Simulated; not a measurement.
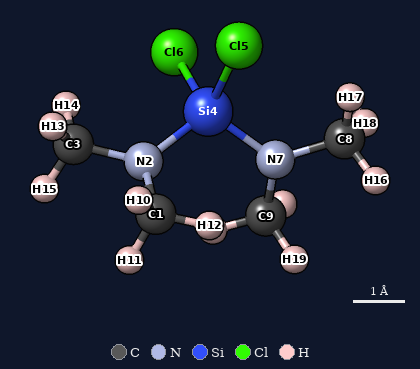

The starting structure (ball-and-stick view, seen at a tilt; atoms are numbered from 1 in the order of the input). Bond lengths as drawn: Cl–Si 2.06 Å, C–H 1.09 to 1.10 Å, C–N 1.44 to 1.45 Å and N–Si 1.69 to 1.70 Å.

# C4H12Cl2N2Si: molecular dynamics (part 1 of 2)

System: C4H12Cl2N2Si, SMILES CN(C)[Si](Cl)(Cl)N(C)C.
Method: RKS PBE-d3bj/6-31G*.

The geometry comes from this level: PBE0-D4/def2-TZVP. Figures and captions count atoms from 1; the log counts them from 0 in places.

**The input**
```yaml
crystal:
  periodic: [false, false, false]
  atoms:
    - {symbol: C, position_ang: [-1.729367, -1.061436, 0.162527]}
    - {symbol: N, position_ang: [-1.273494, 0.272007, 0.497315]}
    - {symbol: C, position_ang: [-2.346144, 1.145067, 0.914280]}
    - {symbol: Si, position_ang: [0.369986, 0.519897, 0.829885]}
    - {symbol: Cl, position_ang: [0.974474, -0.274526, 2.632856]}
    - {symbol: Cl, position_ang: [0.661564, 2.552900, 1.000405]}
    - {symbol: N, position_ang: [1.312667, -0.200160, -0.380840]}
    - {symbol: C, position_ang: [2.655226, -0.701844, -0.200713]}
    - {symbol: C, position_ang: [0.987000, 0.054208, -1.769089]}
    - {symbol: H, position_ang: [-2.221918, -1.547642, 1.015028]}
    - {symbol: H, position_ang: [-2.449511, -1.021050, -0.663480]}
    - {symbol: H, position_ang: [-0.890824, -1.686239, -0.147688]}
    - {symbol: H, position_ang: [-2.854331, 0.764293, 1.810395]}
    - {symbol: H, position_ang: [-1.970414, 2.143479, 1.131773]}
    - {symbol: H, position_ang: [-3.093909, 1.229401, 0.116843]}
    - {symbol: H, position_ang: [2.785590, -1.636294, -0.759269]}
    - {symbol: H, position_ang: [2.854626, -0.905871, 0.849948]}
    - {symbol: H, position_ang: [3.407258, 0.011970, -0.562882]}
    - {symbol: H, position_ang: [1.064689, -0.870313, -2.353692]}
    - {symbol: H, position_ang: [-0.033037, 0.429621, -1.860645]}
    - {symbol: H, position_ang: [1.665370, 0.793030, -2.215958]}
basis:
  gaussian: {orbitals: "6-31G*"}
hamiltonian: {xc: {name: PBE}, dispersion: d3bj}
md: {timestep: 1 fs, n_steps: 50, ensemble: nvt_langevin, temperature: 700, initial_velocities: maxwell_boltzmann, friction: 0.01, seed: 746}
```

Command:
```bash
dft run in.yaml --threads 4 --pin off --events-out ev --progress --plain --max-ram 46080MiB --backend cpu
```

**Output**
```
Functional definition: PBE
  name "PBE"
  cite "Perdew, Burke & Ernzerhof, Phys. Rev. Lett. 77, 3865 (1996) doi:10.1103/PhysRevLett.77.3865"
  parent pbe
  parameter kappa = 0.804
  parameter beta = 0.06672455060314922
  exchange = pbe_x(kappa = kappa, mu = beta*pi^2/3)
  correlation = pbe_c(beta = beta)
2216 factors; their error is unknown
mean field evaluation 1: about -40208.1967 eV, gradient 8.6e1 eV
mean field evaluation 2: about -40158.5764 eV, gradient 1.6e2 eV
mean field evaluation 4: about -40225.0130 eV, gradient 9.6e0 eV
mean field evaluation 8: about -40225.2010 eV, gradient 2.3e-1 eV
mean field evaluation 16: about -40225.0528 eV, gradient 1.2e-3 eV
mean field -40225.05278948 eV, -1478.2434244932 hartree, gradient 5.0e-5 eV, S^2 0.000000; 0 other end points of the search recorded, 0 dependent functions left out
the calculation of the forces begins
reference -40225.05282332 eV, -1478.2434257370 hartree; 49, 49 occupied and 122, 122 virtual orbitals, 2216 factors
md step     0: t =     0.00 fs  T =   666.7 K  F+E_penalty+E_count = -40225.73972250 eV  E_kin = 1.809640 eV  (29 SCF iters)
these checks for a lower state are left out or cut short: starts, cluster_reference, orbital_swaps, neighbouring_geometries, increment
2216 factors; their error is unknown
mean field -40224.92770724 eV, -1478.2388278059 hartree, gradient 1.0e-5 eV, S^2 0.000000; 0 other end points of the search recorded, 0 dependent functions left out
the calculation of the forces begins
reference -40224.92774111 eV, -1478.2388290504 hartree; 49, 49 occupied and 122, 122 virtual orbitals, 2216 factors
md step     1: t =     1.00 fs  T =   638.9 K  F+E_penalty+E_count = -40225.61301184 eV  E_kin = 1.734286 eV  (30 SCF iters, 3 dispersion substeps)
[... from here on the SCF iterations and repeated set-up lines of each step are left out, up to the last step ...]
md step     2: t =     2.00 fs  T =   546.7 K  F+E_penalty+E_count = -40225.32937836 eV  E_kin = 1.483891 eV  (30 SCF iters, 3 dispersion substeps)
md step     3: t =     3.00 fs  T =   439.4 K  F+E_penalty+E_count = -40225.06905646 eV  E_kin = 1.192602 eV  (31 SCF iters, 3 dispersion substeps)
md step     4: t =     4.00 fs  T =   373.2 K  F+E_penalty+E_count = -40224.89476761 eV  E_kin = 1.012996 eV  (31 SCF iters, 3 dispersion substeps)
md step     5: t =     5.00 fs  T =   311.4 K  F+E_penalty+E_count = -40224.79399361 eV  E_kin = 0.845223 eV  (31 SCF iters, 3 dispersion substeps)
md step     6: t =     6.00 fs  T =   281.2 K  F+E_penalty+E_count = -40224.74451008 eV  E_kin = 0.763277 eV  (31 SCF iters, 3 dispersion substeps)
md step     7: t =     7.00 fs  T =   287.9 K  F+E_penalty+E_count = -40224.72644937 eV  E_kin = 0.781370 eV  (31 SCF iters, 3 dispersion substeps)
md step     8: t =     8.00 fs  T =   313.4 K  F+E_penalty+E_count = -40224.74194579 eV  E_kin = 0.850838 eV  (31 SCF iters, 3 dispersion substeps)
md step     9: t =     9.00 fs  T =   356.4 K  F+E_penalty+E_count = -40224.84621604 eV  E_kin = 0.967491 eV  (31 SCF iters, 3 dispersion substeps)
md step    10: t =    10.00 fs  T =   456.7 K  F+E_penalty+E_count = -40225.08673933 eV  E_kin = 1.239637 eV  (31 SCF iters, 3 dispersion substeps)
md step    11: t =    11.00 fs  T =   552.7 K  F+E_penalty+E_count = -40225.32440396 eV  E_kin = 1.500400 eV  (32 SCF iters, 3 dispersion substeps)
md step    12: t =    12.00 fs  T =   573.1 K  F+E_penalty+E_count = -40225.39221978 eV  E_kin = 1.555756 eV  (32 SCF iters, 3 dispersion substeps)
md step    13: t =    13.00 fs  T =   555.5 K  F+E_penalty+E_count = -40225.27356883 eV  E_kin = 1.507904 eV  (32 SCF iters, 3 dispersion substeps)
md step    14: t =    14.00 fs  T =   487.9 K  F+E_penalty+E_count = -40225.08125750 eV  E_kin = 1.324342 eV  (32 SCF iters, 3 dispersion substeps)
md step    15: t =    15.00 fs  T =   445.3 K  F+E_penalty+E_count = -40224.96630069 eV  E_kin = 1.208855 eV  (32 SCF iters, 3 dispersion substeps)
md step    16: t =    16.00 fs  T =   466.9 K  F+E_penalty+E_count = -40224.93861686 eV  E_kin = 1.267358 eV  (31 SCF iters, 3 dispersion substeps)
md step    17: t =    17.00 fs  T =   479.4 K  F+E_penalty+E_count = -40224.90314598 eV  E_kin = 1.301327 eV  (31 SCF iters, 3 dispersion substeps)
md step    18: t =    18.00 fs  T =   426.5 K  F+E_penalty+E_count = -40224.78755269 eV  E_kin = 1.157709 eV  (53 SCF iters, 3 dispersion substeps)
md step    19: t =    19.00 fs  T =   373.0 K  F+E_penalty+E_count = -40224.63516584 eV  E_kin = 1.012622 eV  (32 SCF iters, 3 dispersion substeps)
md step    20: t =    20.00 fs  T =   360.2 K  F+E_penalty+E_count = -40224.59202360 eV  E_kin = 0.977785 eV  (32 SCF iters, 3 dispersion substeps)
md step    21: t =    21.00 fs  T =   428.8 K  F+E_penalty+E_count = -40224.73084617 eV  E_kin = 1.164095 eV  (32 SCF iters, 3 dispersion substeps)
md step    22: t =    22.00 fs  T =   500.3 K  F+E_penalty+E_count = -40224.89255931 eV  E_kin = 1.358000 eV  (31 SCF iters, 3 dispersion substeps)
md step    23: t =    23.00 fs  T =   516.3 K  F+E_penalty+E_count = -40224.91162522 eV  E_kin = 1.401448 eV  (31 SCF iters, 3 dispersion substeps)
md step    24: t =    24.00 fs  T =   466.6 K  F+E_penalty+E_count = -40224.81582233 eV  E_kin = 1.266692 eV  (31 SCF iters, 3 dispersion substeps)
md step    25: t =    25.00 fs  T =   437.5 K  F+E_penalty+E_count = -40224.71975339 eV  E_kin = 1.187607 eV  (31 SCF iters, 3 dispersion substeps)
md step    26: t =    26.00 fs  T =   477.5 K  F+E_penalty+E_count = -40224.69403100 eV  E_kin = 1.296279 eV  (31 SCF iters, 3 dispersion substeps)
md step    27: t =    27.00 fs  T =   495.1 K  F+E_penalty+E_count = -40224.72804219 eV  E_kin = 1.343866 eV  (31 SCF iters, 3 dispersion substeps)
md step    28: t =    28.00 fs  T =   556.7 K  F+E_penalty+E_count = -40224.78943794 eV  E_kin = 1.511230 eV  (31 SCF iters, 3 dispersion substeps)
md step    29: t =    29.00 fs  T =   529.7 K  F+E_penalty+E_count = -40224.80773611 eV  E_kin = 1.437973 eV  (31 SCF iters, 3 dispersion substeps)
md step    30: t =    30.00 fs  T =   501.3 K  F+E_penalty+E_count = -40224.73023507 eV  E_kin = 1.360771 eV  (31 SCF iters, 3 dispersion substeps)
md step    31: t =    31.00 fs  T =   501.9 K  F+E_penalty+E_count = -40224.63771495 eV  E_kin = 1.362436 eV  (32 SCF iters, 3 dispersion substeps)
md step    32: t =    32.00 fs  T =   508.8 K  F+E_penalty+E_count = -40224.67673728 eV  E_kin = 1.381132 eV  (32 SCF iters, 3 dispersion substeps)
md step    33: t =    33.00 fs  T =   552.7 K  F+E_penalty+E_count = -40224.81769788 eV  E_kin = 1.500317 eV  (32 SCF iters, 3 dispersion substeps)
md step    34: t =    34.00 fs  T =   561.5 K  F+E_penalty+E_count = -40224.87848643 eV  E_kin = 1.524042 eV  (32 SCF iters, 3 dispersion substeps)
md step    35: t =    35.00 fs  T =   538.5 K  F+E_penalty+E_count = -40224.77084070 eV  E_kin = 1.461759 eV  (32 SCF iters, 3 dispersion substeps)
md step    36: t =    36.00 fs  T =   509.0 K  F+E_penalty+E_count = -40224.57624252 eV  E_kin = 1.381697 eV  (32 SCF iters, 3 dispersion substeps)
md step    37: t =    37.00 fs  T =   437.1 K  F+E_penalty+E_count = -40224.44255205 eV  E_kin = 1.186480 eV  (32 SCF iters, 3 dispersion substeps)
md step    38: t =    38.00 fs  T =   432.5 K  F+E_penalty+E_count = -40224.45689309 eV  E_kin = 1.173897 eV  (32 SCF iters, 3 dispersion substeps)
md step    39: t =    39.00 fs  T =   451.0 K  F+E_penalty+E_count = -40224.54462372 eV  E_kin = 1.224302 eV  (31 SCF iters, 3 dispersion substeps)
md step    40: t =    40.00 fs  T =   497.7 K  F+E_penalty+E_count = -40224.63007477 eV  E_kin = 1.350877 eV  (32 SCF iters, 3 dispersion substeps)
md step    41: t =    41.00 fs  T =   511.1 K  F+E_penalty+E_count = -40224.68095377 eV  E_kin = 1.387459 eV  (32 SCF iters, 3 dispersion substeps)
md step    42: t =    42.00 fs  T =   498.2 K  F+E_penalty+E_count = -40224.71745541 eV  E_kin = 1.352327 eV  (32 SCF iters, 3 dispersion substeps)
md step    43: t =    43.00 fs  T =   546.9 K  F+E_penalty+E_count = -40224.82697880 eV  E_kin = 1.484510 eV  (31 SCF iters, 3 dispersion substeps)
md step    44: t =    44.00 fs  T =   620.3 K  F+E_penalty+E_count = -40225.01328516 eV  E_kin = 1.683704 eV  (31 SCF iters, 3 dispersion substeps)
md step    45: t =    45.00 fs  T =   663.2 K  F+E_penalty+E_count = -40225.11158774 eV  E_kin = 1.800324 eV  (31 SCF iters, 3 dispersion substeps)
md step    46: t =    46.00 fs  T =   637.2 K  F+E_penalty+E_count = -40225.00542481 eV  E_kin = 1.729617 eV  (31 SCF iters, 3 dispersion substeps)
md step    47: t =    47.00 fs  T =   586.7 K  F+E_penalty+E_count = -40224.80560483 eV  E_kin = 1.592667 eV  (31 SCF iters, 3 dispersion substeps)
md step    48: t =    48.00 fs  T =   515.4 K  F+E_penalty+E_count = -40224.65659299 eV  E_kin = 1.399165 eV  (32 SCF iters, 3 dispersion substeps)
md step    49: t =    49.00 fs  T =   516.1 K  F+E_penalty+E_count = -40224.58410147 eV  E_kin = 1.400921 eV  (32 SCF iters, 3 dispersion substeps)
these checks for a lower state are left out or cut short: starts, cluster_reference, orbital_swaps, neighbouring_geometries, increment
2216 factors; their error is unknown
mean field -40223.91958477 eV, -1478.2017799883 hartree, gradient 1.0e-5 eV, S^2 0.000000; 0 other end points of the search recorded, 0 dependent functions left out
the calculation of the forces begins
reference -40223.91961941 eV, -1478.2017812612 hartree; 49, 49 occupied and 122, 122 virtual orbitals, 2216 factors
2216 factors; their error is unknown
mean field evaluation 416: about -40223.9196 eV, gradient 7.1e-2 eV
mean field -40223.91958477 eV, -1478.2017799883 hartree, gradient 1.0e-5 eV, S^2 0.000000; 1 other end points of the search recorded, 0 dependent functions left out
the calculation of the forces begins
reference -40223.91961941 eV, -1478.2017812612 hartree; 49, 49 occupied and 122, 122 virtual orbitals, 2216 factors
md step    50: t =    50.00 fs  T =   511.7 K  F+E_penalty+E_count = -40224.59139303 eV  E_kin = 1.389060 eV  (53 SCF iters, 3 dispersion substeps)
```

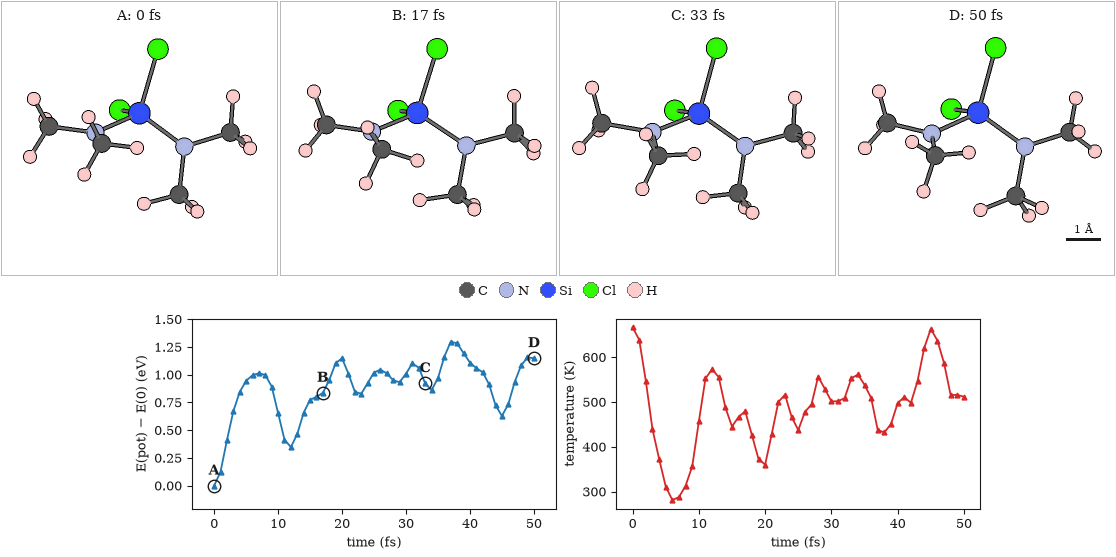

Frames of the molecular dynamics (ball-and-stick, seen at a tilt) above the curves, on which the letters mark them. The trajectory kept here has 51 frames over 50 fs. The temperature starts at 667 K, ranges from 281 to 667 K and averages 523 K over the second half. The potential energy ends 1.148 eV above its first value. After an unweighted best fit of the last frame on the first, the root-mean-square displacement is 0.37 Å, and H10 has moved furthest (0.68 Å).

```
Total energy: -40224.59142766 eV, -1478.2264697593 hartree
Atom 0 at    -1.810509    -1.073602     0.001862 Å, force    -0.745292    -1.166703    -0.335872 eV/Å
Atom 1 at    -1.376439     0.202735     0.552833 Å, force     1.989153    -1.835886    -0.810971 eV/Å
Atom 2 at    -2.460705     0.939480     1.056455 Å, force    -1.659349    -0.821261     0.183691 eV/Å
Atom 3 at     0.294223     0.562780     0.875932 Å, force    -0.484819     0.076171    -0.844845 eV/Å
Atom 4 at     0.978550    -0.004211     2.739346 Å, force     0.216247    -0.176980     0.297574 eV/Å
Atom 5 at     0.177836     2.659335     0.946558 Å, force     0.480785     0.140159    -0.000191 eV/Å
Atom 6 at     1.345396    -0.139854    -0.327860 Å, force    -3.316971     2.354492    -0.479407 eV/Å
Atom 7 at     2.649034    -0.628495    -0.118389 Å, force     2.064650    -0.243540     0.393905 eV/Å
Atom 8 at     0.817148    -0.116087    -1.737018 Å, force     2.340011    -0.650179    -1.938201 eV/Å
Atom 9 at    -2.640491    -1.612001     0.582906 Å, force     0.701977     0.889554    -0.063334 eV/Å
Atom 10 at    -2.285407    -0.863477    -1.011820 Å, force     0.591132    -0.551612     0.538419 eV/Å
Atom 11 at    -1.013021    -1.864848    -0.028330 Å, force    -0.187575     0.787585    -0.436405 eV/Å
Atom 12 at    -2.685750     0.569157     2.068375 Å, force    -0.267808     0.667310     0.501065 eV/Å
Atom 13 at    -2.253935     1.971737     0.934123 Å, force    -0.084112     1.507266     0.531843 eV/Å
Atom 14 at    -3.367300     0.700071     0.458535 Å, force     0.088885     0.209131    -0.062771 eV/Å
Atom 15 at     2.559471    -1.720880    -0.051509 Å, force     0.744175    -0.419318    -0.163526 eV/Å
Atom 16 at     3.137183    -0.259940     0.817804 Å, force    -0.757319    -0.212125    -0.028679 eV/Å
Atom 17 at     3.443102    -0.304358    -0.854662 Å, force    -0.912739    -0.337651    -0.164410 eV/Å
Atom 18 at     1.215819    -1.153060    -2.144757 Å, force    -1.412540     1.474155     0.210478 eV/Å
Atom 19 at    -0.279060     0.122743    -1.972636 Å, force     1.173071    -0.780545     1.112863 eV/Å
Atom 20 at     1.376674     0.641943    -2.462661 Å, force    -0.561561    -0.910022     1.558772 eV/Å
Dipole moment:    -0.124714    -0.455335    -0.489516 e Å
```

**Trajectory as extended XYZ (Å, eV, eV/Å), 10 of the 51 frames kept, from step=0 to step=50**
```
21
Properties=species:S:1:pos:R:3:forces:R:3 step=0 time_fs=0.0 energy=-40225.73972 temperature=666.7
C    -1.7294   -1.0614    0.1625   -0.0213  -0.1246  -0.0117
N    -1.2735    0.2720    0.4973   -0.1717   0.0706  -0.2098
C    -2.3461    1.1451    0.9143   -0.0871   0.0647   0.0376
Si    0.3700    0.5199    0.8299    0.0560   0.0774   0.1226
Cl    0.9745   -0.2745    2.6329    0.1898  -0.2542   0.5422
Cl    0.6616    2.5529    1.0004    0.0770   0.6226   0.0443
N     1.3127   -0.2002   -0.3808    0.0331  -0.2617  -0.0946
C     2.6552   -0.7018   -0.2007    0.1087  -0.0345   0.0108
C     0.9870    0.0542   -1.7691   -0.0354   0.0466  -0.1126
H    -2.2219   -1.5476    1.0150   -0.1721  -0.1706   0.2898
H    -2.4495   -1.0211   -0.6635   -0.2454   0.0157  -0.2819
H    -0.8908   -1.6862   -0.1477    0.2842  -0.1957  -0.1082
H    -2.8543    0.7643    1.8104   -0.1779  -0.1254   0.3059
H    -1.9704    2.1435    1.1318    0.1147   0.3409   0.0695
H    -3.0939    1.2294    0.1168   -0.2582   0.0331  -0.2680
H     2.7856   -1.6363   -0.7593    0.0507  -0.3191  -0.1879
H     2.8546   -0.9059    0.8499    0.0755  -0.0782   0.3502
H     3.4073    0.0120   -0.5629    0.2617   0.2399  -0.1226
H     1.0647   -0.8703   -2.3537    0.0270  -0.3165  -0.1978
H    -0.0330    0.4296   -1.8606   -0.3416   0.1165  -0.0192
H     1.6654    0.7930   -2.2160    0.2323   0.2524  -0.1586
```

Cost: the run behind this (21 atoms in its input) took 2.4 min on 4 threads of AMD EPYC 7R13. The host was shared with other jobs. The program was a development build.
